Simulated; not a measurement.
# Run report: SnH3O (charge −1), single-point calculation

System: SnH3O, charge −1.
Method: RKS B3LYP-D4/def2-TZVPPD.

The geometry comes from this level: PBE0-D4/def2-TZVPD.

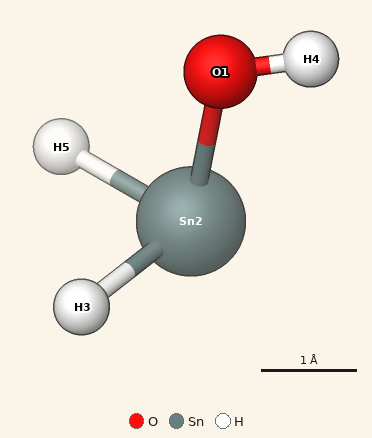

**Figure 1.** The structure as given in the input (ball-and-stick view, seen at a tilt; atoms are numbered from 1 in the order of the input). Sticks mark near contacts. Bond lengths as drawn: H–O 0.96 Å, H–Sn 1.81 Å and O–Sn 2.09 Å.

Summary

```csv
quantity,value
outcome,converged
total energy,−7931.9121 eV
mean-field energy,−7931.7679 eV
dispersion energy,−0.1442 eV
SCF solution under orbital rotations,stable
hardware,"2 threads of Arm Neoverse V1, 23 GiB of memory available, shared host"
wall time,2 s (CPU time 3.8 s)
peak memory,0.24 GiB
```

The input
```yaml
crystal:
  periodic: [false, false, false]
  atoms:
    - {symbol: O, position_ang: [0.344905, -0.684244, -0.827648]}
    - {symbol: Sn, position_ang: [-0.208732, 0.834110, 0.497467]}
    - {symbol: H, position_ang: [-1.795977, 0.100824, 0.946808]}
    - {symbol: H, position_ang: [0.673159, -0.226906, -1.603700]}
    - {symbol: H, position_ang: [0.582741, 0.098786, 1.943910]}
basis:
  gaussian: {orbitals: "def2-TZVPPD.json"}
total_charge: -1
hamiltonian: {xc: {name: B3LYP}, dispersion: d4}
```

Launched with:
```bash
dft run in.yaml --threads 2 --pin off --events-out ev --progress --plain --max-ram 4352MiB
```

Log
```
Functional definition: B3LYP
  name "B3LYP"
  cite "Stephens, Devlin, Chabalowski & Frisch, J. Phys. Chem. 98, 11623 (1994) doi:10.1021/j100096a001"
  cite "Becke, Phys. Rev. A 38, 3098 (1988) doi:10.1103/PhysRevA.38.3098"
  cite "Lee, Yang & Parr, Phys. Rev. B 37, 785 (1988) doi:10.1103/PhysRevB.37.785"
  cite "Vosko, Wilk & Nusair, Can. J. Phys. 58, 1200 (1980) doi:10.1139/p80-159"
  parameter a0 = 0.2
  parameter ax = 0.72
  parameter ac = 0.81
  exchange = (1 - a0 - ax)*slater_x + ax*b88_x + a0*exact_x
  correlation = (1 - ac)*vwn_rpa_c + ac*lyp_c
825 factors; their error is unknown
mean field evaluation 1: about -7930.6937 eV, gradient 1.9e1 eV
mean field evaluation 2: about -7930.6911 eV, gradient 2.1e1 eV
mean field evaluation 4: about -7931.6950 eV, gradient 2.5e0 eV
mean field evaluation 8: about -7931.7677 eV, gradient 3.6e-2 eV
mean field -7931.76765348 eV, -291.4870849201 hartree, gradient 3.6e-5 eV, S^2 0.000000; 0 other end points of the search recorded, 0 dependent functions left out
reference -7931.76788961 eV, -291.4870935976 hartree; 17, 17 occupied and 130, 130 virtual orbitals, 825 factors
Total energy: -7931.91209147 eV, -291.4923929182 hartree
```
